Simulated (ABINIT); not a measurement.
# Electron bands of WO₃

WO₃, cubic, space group Pm3̄m (No. 221), with a = 3.806 Å. These bands were taken from an LDA calculation by ABINIT (a plane-wave cutoff of 980 eV). Dots are the computed points. Zero is the top of the valence band.

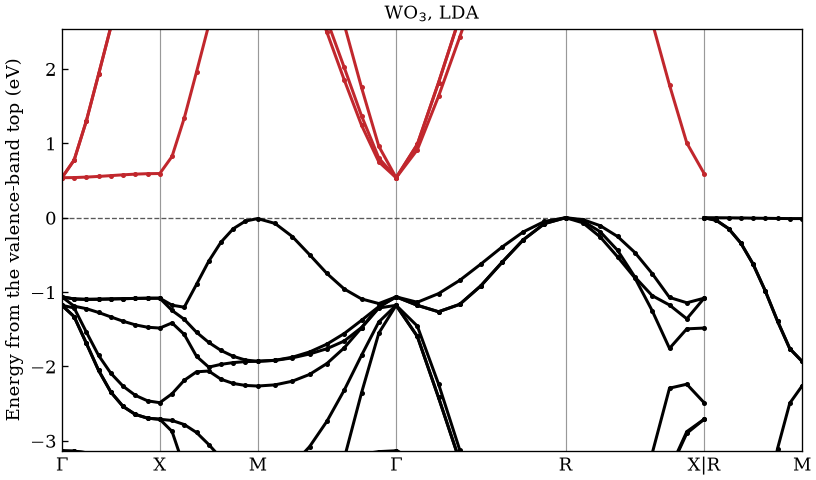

**Where on the path does the valence band peak?** At R. Another maximum, at M, lies only 12 meV lower.

**Where does the lowest empty state lie?** At Γ.

**Is the gap on this path direct, and how large is it?** Indirect, 0.54 eV; the smallest vertical gap is 1.60 eV.

No spin–orbit coupling is included, which for W changes the bands noticeably. Whether WO₃ takes this structure at room conditions isn't tested here.

Measured cost of this study's runs, whether or not they are used above (ABINIT, LDA, WO3, 4 atoms, cutoff 36 Ha), all on 4 MPI ranks of Arm Neoverse N1, shared host:

| run | k-mesh | wall time |
| --- | --- | --- |
| SCF | 6×6×6 | 31 s |
| bands | – | 41 s |

Each time is that of one step. Some steps read the files of earlier runs, which need not all be listed here.
